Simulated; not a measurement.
# Na₂MoO₄: crystal structure

Na₂MoO₄ in the cubic space group Fd3̄m; a = 8.908 Å. The picture shows the structure after relaxing cell and atoms with LDA.

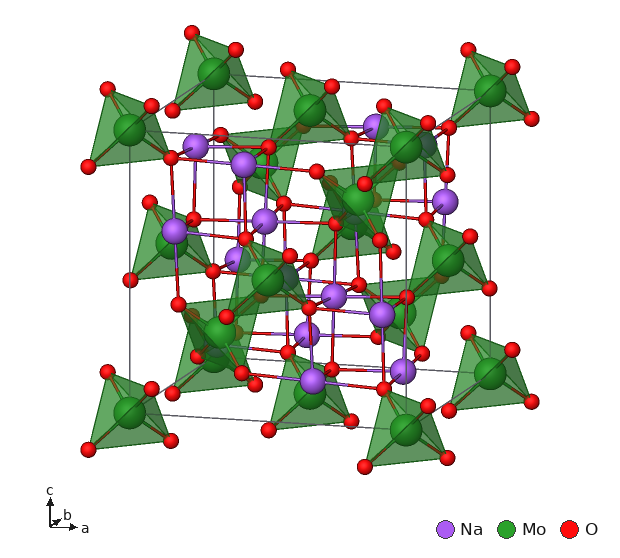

The Mo atoms sit inside the shaded polyhedra. The frame is the conventional cell. Atoms beyond the cell are drawn where they complete the neighbours of those inside.

Each Na has six O neighbours, 2.33 Å away, at the corners of an octahedron. Each Mo has four O neighbours, 1.77 Å away, at the corners of a regular tetrahedron. The NaO₆ octahedra share edges with one another. No two MoO₄ tetrahedra have an atom in common. Each O is bound to one Mo and three Na. The bonds link all atoms into one three-dimensional net.

With 8 formula units in a cell of 706.9 Å³ the density is 3.87 g/cm³.

Run time: 41 s on 1 thread of Arm Neoverse V1, shared host (cell relaxation, LDA, Na2MoO4, 14 atoms, k-mesh 5×5×5, cutoff 420 eV).
